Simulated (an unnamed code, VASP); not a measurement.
# TaS2: VASP beside the unnamed code

Wanted: the spread between two codes on one cell, functional and k mesh.

Main program and level: unnamed code; plane waves, with VASP 6.6.1 beside it; single point at PBEsol.

## (1) Starting point

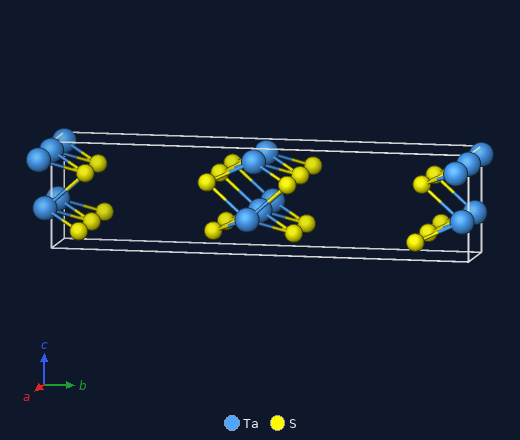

The cell as given, slightly off an axis (tantalum blue, sulfur yellow). 2×1×1 cells are drawn. This picture shows the conventional cell, with its axes. Some periodic images of atoms are drawn too.

## (2) the unnamed code: single point, PBEsol

The unnamed code runs on its default PAW (the set named soft_2) files.

With cell and atoms fixed, the geometry can't cause a difference; cores, projectors, grids and the points listed under the comparison can.

Input file input.yaml:

```yaml
crystal:
  lattice:
    - [0.0, 11.25, 2.8395]
    - [1.6465, 0.0, 2.8395]
    - [1.6465, 11.25, 0.0]
  atoms:
    - { symbol: Ta, position: [0.92, 0.92, 0.08] }
    - { symbol: S, position: [0.1656, 0.3584, 0.6416] }
    - { symbol: S, position: [0.3584, 0.1656, 0.8344] }
hamiltonian:
  xc: pbesol
  pseudopotentials: { kind: paw }
kpoints:
  mp_grid: { grid: [8, 8, 8] }
scf:
  occupations: { method: gaussian, width: 0.05 }
  n_extra_bands: 4
output:
  forces: true
  stress: true
  eigenvalues: true
```

Command:

```sh
dft run input.yaml --threads 2 --pin off --max-ram 4608MiB --backend cpu --events-out ev --progress --plain --runs-dir out
```

Numbers of over 12 decimals in the logs are rounded to 6 here.

The program printed:

```text
basis.fft_grid_basis auto: the FFT boxes are laid along the combinations [[1, 0, -1], [0, 1, 0], [0, 0, 1]] of the cell's own vectors, 3.282, 3.282 and 11.370 Å long. The dense box has 24×24×80 points. Along the cell's own vectors, as sized, it would have 80×24×80, 3.33 times as many. basis.fft_grid_basis: typed keeps the cell's own vectors: state it where this run's energies or levels are differenced outside the engine with another run's, or held beside a run that keeps those vectors.
scf.n_extra_bands = 4 over 13 filled bands (N_el = 25.0): the run solves 17 bands
Engine: dft, aarch64-unknown-linux-gnu
Pseudopotentials: kind: paw
Pseudopotential: Ta, paw, valence charge 13, recommended cutoff 420 eV (normal), Ta.paw
Pseudopotential: S, paw, valence charge 6, recommended cutoff 420 eV (normal), S.paw
Functional definition: PBEsol
  exchange = pbesol_x
  correlation = pbesol_c
Crystal: 3 atoms, lattice volume = 105.193 Å³
Basis set: ecut = 420 eV, 2109 PW (Γ), FFT grids on a1−a3, a2, a3, exchange–correlation on 48×48×160 points (8 copies of the dense FFT grid, shifted against one another)
Bands: 17, of which v1, the nominal top of the filled ones, is band 13 counted from 1 (12 counted from 0)
Symmetry: 4 space group operations
Space group: Fmm2 (ITA 42), of the structure as read, at distance tolerance 4.7e-5 Å
k-points: 95 of 512 (time reversal used)
Non-local potential: Ta, projectors of the file, l = 0: 3, l = 1: 2, l = 2: 2, l = 3: 1
Non-local potential: S, projectors of the file, l = 0: 2, l = 1: 2, l = 2: 2
PAW form: soft (Blöchl's): semilocal exchange-correlation on the pseudo side does not see the compensation charge
PAW frozen core: Ta, regenerated for the run's functional, and the local potential with it (the file was generated under x = pbe(κ = 0.804, μ = 0.219515), c = pbe(β = 0.066725))
PAW frozen core: S, regenerated for the run's functional, and the local potential with it (the file was generated under x = pbe(κ = 0.804, μ = 0.219515), c = pbe(β = 0.066725))
PAW one-centre angular grid: Ta, 590 points (default); XC on 64 Gauss nodes
PAW one-centre angular grid: S, 110 points (default); XC on 64 Gauss nodes
Initial density: superposition of atomic densities (neutral atoms: chi_scale 0, normalization atom), corrected by the library's trained network
Initial wavefunctions: pseudopotential atomic-orbital guess
Functional: x = pbesol(κ = 0.804, μ = 0.123457), c = pbesol(β = 0.046)
SCF iter   1: F=—  HF=-11575.821414 eV  |F-HF|=—  |Δ(HF+E_count)|=         —  Δρ=7.81e-3  dr2=2.24e-1  ethr=1.77e-3  ⟨swp⟩=6.4  Hψ=9450  notcnv=0
preconditioner: auto → LDOS  [metal: Δε(μ)=0.044 eV  Ē_g=6.591 eV  σ=0.050 eV  W_gap=0.46  n_scr=6 (ndim 8)  ℏωp=14.9 eV  f_vac=0.329  D(μ)=4.36/eV (n_scr^D=42)  β→1.0]
SCF iter   2: F=—  HF=-11575.811220 eV  |F-HF|=—  |Δ(HF+E_count)|=   1.02e-2  Δρ=2.76e-3  dr2=8.16e-3  ethr=8.96e-4  ⟨swp⟩=1.0  Hψ=2377  notcnv=0
SCF iter   3: F=—  HF=-11575.810876 eV  |F-HF|=—  |Δ(HF+E_count)|=   3.45e-4  Δρ=2.01e-3  dr2=1.96e-2  ethr=3.26e-5  ⟨swp⟩=2.2  Hψ=2694  notcnv=0  defer=14
SCF iter   4: F=—  HF=-11575.809670 eV  |F-HF|=—  |Δ(HF+E_count)|=   1.21e-3  Δρ=2.38e-4  dr2=1.17e-4  ethr=3.26e-5  ⟨swp⟩=1.8  Hψ=1735  notcnv=0  defer=14
SCF iter   5: F=—  HF=-11575.809644 eV  |F-HF|=—  |Δ(HF+E_count)|=   2.61e-5  Δρ=7.33e-5  dr2=5.11e-6  ethr=4.69e-7  ⟨swp⟩=2.0  Hψ=2414  notcnv=0  defer=14
SCF iter   6: F=—  HF=-11575.809622 eV  |F-HF|=—  |Δ(HF+E_count)|=   2.16e-5  Δρ=2.09e-5  dr2=1.03e-6  ethr=2.04e-8  ⟨swp⟩=2.0  Hψ=2370  notcnv=0  defer=14
SCF iter   7: F=-11575.809622 eV  HF=-11575.809622 eV  |F-HF|=1.32e-8  |Δ(HF+E_count)|=   3.63e-8  Δρ=4.03e-6  dr2=2.69e-8  ethr=4.00e-10  ⟨swp⟩=5.4  Hψ=8335  notcnv=0
SCF 1 converged in 7 iterations: F = -11575.809622 eV  dr2 = 2.69e-8
  greatest PAW one-centre occupation: 1.000 electrons in one spin orbital (limit 2), on the Ta atom at site 0 (counted from 0), in its partial waves of l = 0
SCF converged after 7 iterations
Free energy (F): -11575.809622 eV
Harris-Foulkes:  -11575.809622 eV  (|F-HF|=1.32e-8)
Internal energy: -11575.800630 eV  (E = F + TS)
E sigma→0 (E₀):  -11575.805126 eV
Entropy (-TS):   -0.008992 eV (-2.997 meV/atom)
Fermi energy:    2.684756 eV
--- Per-component energies (eV) ---
  E_band       = -352.795830
  E_kinetic    = 559.693797
  E_local      = -3956.683222  (includes V_loc(G=0)·N_el)
  E_nonlocal   = 72.411660
  E_hartree    = 1731.010217
  E_xc         = -400.685153
  E_vxc        = -367.341559  (∫ρ·V_xc dr)
  E_paw        = -9438.823233  (= ΣΔE_a)
  E_vpaw       = -122.890179  (= ΣTr[D̂ρ^β])
  E_aug_tail   = 0.000157  (compensation charges beyond the density's cutoff)
  E_ewald      = -143.062399
  E_core_change = 0.337545  (= ΣΔE_core)
  E_smearing   = -0.008992  (= −TS)
  E_closure    = -0.000000  (closes the sum)
  Σ components = -11575.809622   (vs F -11575.809622, Δ=0.00e0)
--- Forces (eV/Å), atoms counted from 1 ---
  atom   1  Ta     0.00000000     0.00000000     0.00385025
  atom   2  S      0.00000000     4.04581587    -0.00192280
  atom   3  S      0.00000000    -4.04581587    -0.00192280
  max |Σ_I F_I| component: 4.64e-6 eV/Å
--- Stress (GPa, compression-positive) ---
      -11.058599       0.000000       0.000000
        0.000000     -26.735490       0.000000
        0.000000       0.000000     -10.702994
  P = ⅓ Tr σ = -16.1657 GPa (-161.657 kbar)
--- Band table (eV; the first three rows and the last of 95) ---
  k-point 0: bands = [... 9 lower, 2.4863, 2.4989, 3.1801, 3.3646, 4.6059, 4.7054, 5.5100, 5.6715]
  k-point 1: bands = [... 9 lower, 1.9188, 2.4927, 2.6533, 3.0131, 4.0651, 4.6650, 5.4133, 5.7040]
  k-point 2: bands = [... 9 lower, 1.0508, 2.0211, 2.4280, 2.8244, 3.8051, 5.0008, 5.3119, 5.8391]
  k-point 94: bands = [... 9 lower, 0.5377, 1.7279, 2.0278, 2.6047, 5.2461, 5.2628, 5.8400, 6.5563]
```

Run time: 13 s. Hardware: 2 threads of Arm Neoverse N1, shared host; peak memory 0.48 GiB; 25 s of CPU time.

The run ends at a pressure of -16.17 GPa, with forces up to 4.0 eV/Å.

## (3) VASP: single point, PBEsol

The same cell, functional, mesh and smearing now go to VASP, with its own data sets and cutoff.

Lines of VASP's logs that name or quote its potential files are left out.

Input file INCAR:

```
SYSTEM = TaS2
PREC = Accurate
ENCUT = 400
EDIFF = 1E-05
NELM = 100
ISMEAR = 0
SIGMA = 0.05
LREAL = .FALSE.
ALGO = Normal
GGA = PS
NBANDS = 17
LASPH = .TRUE.
LORBIT = 11
LWAVE = .FALSE.
LCHARG = .FALSE.
KPAR = 4
```

Input file POSCAR:

```
TaS2
1.0
    0.0000000000     11.2500000000      2.8395000000
    1.6465000000      0.0000000000      2.8395000000
    1.6465000000     11.2500000000      0.0000000000
Ta S
1 2
Direct
    0.9200000000      0.9200000000      0.0800000000
    0.1656000000      0.3584000000      0.6416000000
    0.3584000000      0.1656000000      0.8344000000
```

Input file KPOINTS:

```
Automatic mesh
0
Gamma
8 8 8
0 0 0
```

Potentials, in the order of the species: Ta_pv and S (PBE family, release 64).

Command:

```sh
mpirun -np 4 vasp_std
```

The program printed:

```text
[banner, memory and clock lines left out]
running    4 mpi-ranks, on    1 nodes
 distrk:  each k-point on    1 cores,    4 groups
 distr:  one band on    1 cores,    1 groups

 POSCAR found type information on POSCAR TaS
 POSCAR found :  2 types and       3 ions
|                                                                             |
|               ----> ADVICE to this user running VASP <----                  |
|                                                                             |
|     You enforced a specific xc type in the INCAR file but a different       |
|     [... a line on the potential file left out ...]
|     I HOPE YOU KNOW WHAT YOU ARE DOING!                                     |
|                                                                             |

 LDA part: xc-table for (Slater+PW92), standard interpolation
 POSCAR, INCAR and KPOINTS ok, starting setup
 FFT: planning ... GRIDC
 FFT: planning ... GRID_SOFT
 FFT: planning ... GRID
 WAVECAR not read
 entering main loop
       N       E                     dE             d eps       ncg     rms          rms(c)
DAV:   1     0.102155861456E+03    0.10216E+03   -0.91066E+03  3686   0.927E+02
DAV:   2    -0.156079197633E+02   -0.11776E+03   -0.11598E+03  4278   0.224E+02
DAV:   3    -0.228173437169E+02   -0.72094E+01   -0.70915E+01  4350   0.507E+01
DAV:   4    -0.229641462234E+02   -0.14680E+00   -0.14606E+00  4237   0.757E+00
DAV:   5    -0.229680364203E+02   -0.38902E-02   -0.38864E-02  4350   0.121E+00    0.112E+01
DAV:   6    -0.231698696597E+02   -0.20183E+00   -0.38449E+01  3901   0.208E+01    0.935E+00
DAV:   7    -0.209432510705E+02    0.22266E+01   -0.13243E+01  3792   0.134E+01    0.392E+00
DAV:   8    -0.208285619762E+02    0.11469E+00   -0.80434E-01  3634   0.550E+00    0.853E-01
DAV:   9    -0.208254321718E+02    0.31298E-02   -0.23565E-02  4129   0.967E-01    0.586E-01
DAV:  10    -0.208229865306E+02    0.24456E-02   -0.18550E-03  4073   0.287E-01    0.301E-01
DAV:  11    -0.208215123378E+02    0.14742E-02   -0.27575E-03  3925   0.276E-01    0.732E-02
DAV:  12    -0.208216182683E+02   -0.10593E-03   -0.31115E-04  3688   0.809E-02    0.426E-02
DAV:  13    -0.208216286442E+02   -0.10376E-04   -0.87905E-04  3961   0.111E-01    0.345E-02
DAV:  14    -0.208216302960E+02   -0.16519E-05   -0.91250E-05  3624   0.556E-02
   1 F= -.20821630E+02 E0= -.20817134E+02  d E =-.899326E-02
```

From OUTCAR (step 3):

```text
ion  position               nearest neighbor table
   1  0.920  0.920  0.080-   2 2.87   3 2.87   2 2.87   3 2.87   2 2.91   3 2.91
   2  0.166  0.358  0.642-   1 2.87   1 2.87   1 2.91
   3  0.358  0.166  0.834-   1 2.87   1 2.87   1 2.91

  LATTYP: Found a face centered orthorhombic cell.
 ALAT       =     3.2930000000
 B/A-ratio  =     1.7245672639
 C/A-ratio  =     6.8326753720

 Subroutine GETGRP returns: Found  4 space group operations
 (whereof  4 operations were pure point group operations)

The static configuration has the point symmetry C_2v.

 Found     95 irreducible k-points:

   k-points           NKPTS =     95   k-points in BZ     NKDIM =     95   number of bands    NBANDS=     17

   dimension x,y,z NGX =    80 NGY =   24 NGZ =   80
   dimension x,y,z NGXF=   160 NGYF=   48 NGZF=  160

   ENCUT  =  400.0 eV  29.40 Ry    5.42 a.u.  18.92  5.35 18.54*2*pi/ulx,y,z

   NELECT =      23.0000    total number of electrons

 k-points in reciprocal lattice and weights: Automatic mesh
   0.00000000  0.00000000  0.00000000       0.002
   0.12500000  0.00000000  0.00000000       0.016
   0.25000000  0.00000000  0.00000000       0.016
   0.37500000  0.00000000  0.00000000       0.016
   0.50000000  0.00000000  0.00000000       0.008
   0.12500000  0.12500000  0.00000000       0.004
   0.25000000  0.12500000  0.00000000       0.016
   0.37500000  0.12500000  0.00000000       0.016
   0.50000000  0.12500000  0.00000000       0.016
[...]
-0.12500000  0.37500000  0.50000000       0.004
   0.00000000  0.50000000  0.50000000       0.002

 average (electrostatic) potential at core
       1 -43.3242       2 -91.2331       3 -91.2331

 E-fermi :  -0.0359

 k-point     1 :       0.0000    0.0000    0.0000
  band No.  band energies     occupation
    ...
      6      -5.3648      2.00000
      7      -2.5212      2.00000
      8      -0.9710      2.00000
      9      -0.2341      2.00000
     10      -0.2215      2.00000
     11       0.4594      0.00000
     12       0.6439      0.00000
     13       1.8836      0.00000
     14       1.9828      0.00000
     15       2.7837      0.00000
    ...

 k-point     2 :       0.1250    0.0000    0.0000
  band No.  band energies     occupation
    ...
      7      -2.5277      2.00000
      8      -0.9511      2.00000
      9      -0.8035      2.00000
     10      -0.2285      2.00000
     11      -0.0671      1.62221
     12       0.2924      0.00000
     13       1.3438      0.00000
     14       1.9419      0.00000
     15       2.6885      0.00000
     16       2.9774      0.00000
    ...

 k-point     3 :       0.2500    0.0000    0.0000
  band No.  band energies     occupation
    ...
      7      -2.6278      2.00000
      8      -2.3783      2.00000
      9      -1.6727      2.00000
     10      -0.7011      2.00000
     11      -0.2929      2.00000
     12       0.1041      0.00007
     13       1.0849      0.00000
     14       2.2759      0.00000
     15       2.5904      0.00000
     16       3.1121      0.00000
    ...

  Total       -7.2821367    -17.5571173     -7.0483340      0.0000000      0.0000000      0.0000000
  in kB     -110.9132116   -267.4100148   -107.3521952      0.0000000      0.0000000      0.0000000
  external PRESSURE =    -161.8918072 kB  Pullay stress =       0.0000000 kB

  energy-cutoff  :      400.00
  volume of cell :      105.19
      direct lattice vectors                 reciprocal lattice vectors
     0.000000000 11.250000000  2.839500000    -0.303674461  0.044444444  0.176087339
     1.646500000  0.000000000  2.839500000     0.303674461 -0.044444444  0.176087339
     1.646500000 11.250000000  0.000000000     0.303674461  0.044444444 -0.176087339

 POSITION                                       TOTAL-FORCE (eV/Angst)
 -----------------------------------------------------------------------------------
      1.64650     11.25000      5.22468         0.000000      0.000000      0.004250
      1.64650      9.08100      1.48790         0.000000      4.045533     -0.002125
      1.64650     13.41900      1.48790         0.000000     -4.045533     -0.002125
 -----------------------------------------------------------------------------------
    total drift:                                0.000005     -0.000003      0.000332

  FREE ENERGIE OF THE ION-ELECTRON SYSTEM (eV)
  ---------------------------------------------------
  free  energy   TOTEN  =       -20.8216302960 eV

  energy  without entropy=      -20.8126370319  energy(sigma->0) =      -20.81713366

 total charge
# of ion       s       p       d       tot
------------------------------------------
    1        0.264   6.083   2.063   8.410
    2        1.379   2.135   0.000   3.514
    3        1.379   2.135   0.000   3.514
--------------------------------------------------
tot          3.022  10.353   2.063  15.438

[... 3 further parts left out ...]
```

The run ends at a pressure of -16.19 GPa, with forces up to 4.0 eV/Å.

## (4) Comparison

Known differences besides the PAW data sets themselves: the data sets hold 25 valence electrons in the unnamed code (default PAW (the set named soft_2) files) and 23 in VASP; the cutoff is 420 eV in the unnamed code and 400 eV in VASP; the unnamed code makes its cores anew for this functional, VASP keeps those of its PBE data sets. Total energies have different zeros and are not compared.

Compared:

| quantity | unnamed code | VASP | difference |
| --- | --- | --- | --- |
| pressure (GPa) | -16.17 | -16.19 | +0.02 |

Forces (eV/Å; atoms numbered as in POSCAR):

| atom | unnamed code x, y, z | VASP x, y, z |
| --- | --- | --- |
| Ta1 | 0.000, 0.000, 0.004 | 0.000, 0.000, 0.004 |
| S2 | 0.000, 4.046, -0.002 | 0.000, 4.046, -0.002 |
| S3 | 0.000, -4.046, -0.002 | 0.000, -4.046, -0.002 |

The forces differ by 0.2 meV/Å r.m.s., which is 0.0 % of the r.m.s. force of 1.91 eV/Å (both taken over all components). The unnamed code's pressure holds a Pulay correction of 0.01 GPa; VASP's holds none.

## (5) Outcome

```json
{"r.m.s. force difference (single point, PBEsol)": "0.011 % of the r.m.s. force"}
```

In words: The r.m.s. force difference is 0.011 % of the r.m.s. force (single point, PBEsol), within the 3 % picked in this series as the mark of a large difference. How closely two codes agree says nothing of how well the functional describes the real material.

[Lines on the potential files, build, host, timing and source positions are cut from VASP's logs without a mark.]

[Logs are printed without paths, hosts, clocks, repeated set-up lines and the standing remarks that a program may print on its own settings, such as how far it seeks lower states.]

[Hosts, paths, dates, database ids (printed as entryN), source tags and the programs' standing remarks are cut or masked in the printed files.]
